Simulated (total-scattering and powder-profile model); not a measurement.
# Preferred orientation in the powder pattern of TiZnO₃

TiZnO₃, triclinic, space group P1̄ (No. 2), a = 5.547 Å, b = 5.675 Å, c = 5.917 Å, α = 65.5°, β = 64.0° and γ = 68.2° (computed by DFT). The lines were simulated for Cu Kα₁ radiation, once for crystallites that point in all directions alike and once for a sample with a preferred orientation. Lines that stand closer than their width are drawn as one, and each pattern is scaled to its own strongest.

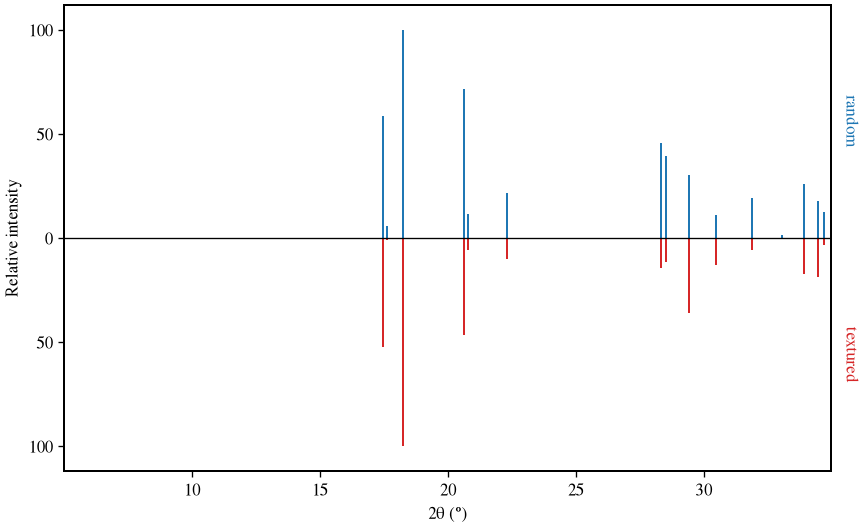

The clearest sign is the peak at 28.3°, (11̄0): 46 % of the strongest in the random powder, 14 % in the textured one. The texture follows the March–Dollase function with parameter 1.5, over 1: crystallites lie mostly with (010) planes standing on the sample's surface, as needles do, and reflections of planes near to (010) lose. The structure is taken as given: this run doesn't tell whether it is the form that the compound takes at room conditions.
